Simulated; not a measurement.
```
In Ga Bi
1.0
     4.63359    0.00000    0.00000
     0.00000    4.63359    0.00000
     0.00000    0.00000    6.56880
In Ga Bi
1 1 2
Direct
  0.50000 0.50000 0.50000
  0.00000 0.00000 0.00000
  0.50000 0.00000 0.76636
  0.00000 0.50000 0.23364
```

Space group P-4m2.

These are results of DFT r2SCAN, scalar-relativistic, plane waves, PAW, not measurements.

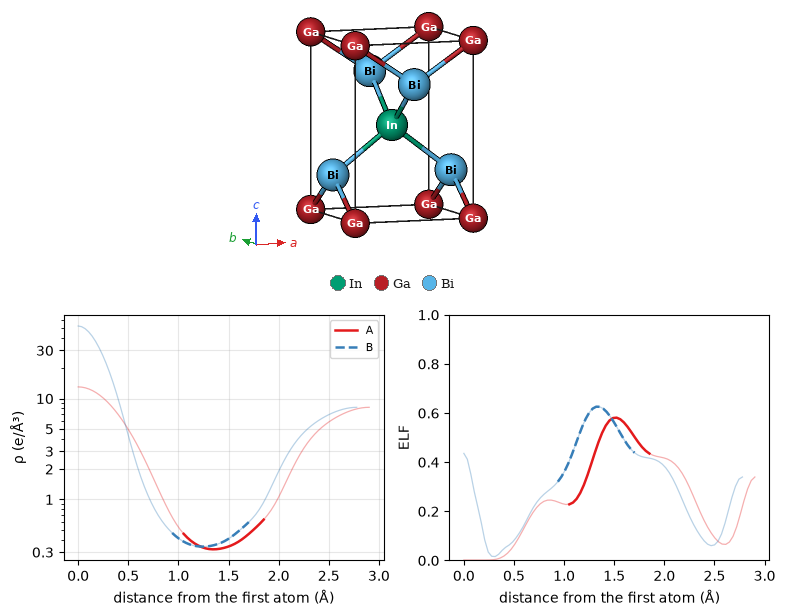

InGaBi$_{2}$. Valence pseudo-density and electron localisation function along straight lines between neighbouring atoms. Thin, pale parts lie inside the atomic spheres. The structure is drawn too.

Core electrons are frozen (PAW), and the valence fields are smoothed inside the atomic spheres.

Which curve belongs to which contact (Ga–Bi and In–Bi)? The first atom named is at distance zero.

Answer. Curve A: In–Bi (2.90 Å): the density is about 0.33 e/Å³ at the midpoint; the ELF reaches about 0.60 near the midpoint. Curve B: Ga–Bi (2.78 Å): ρ at the midpoint is about 0.36 e/Å³; the ELF peaks at about 0.65 between the atoms.

Run time: the r2SCAN cell relaxation behind this (4 atoms in its input) took 3.9 min of wall time on one thread of Arm Neoverse V2, with a peak memory of 0.84 GiB. The host was shared with other jobs. The program was a development build.
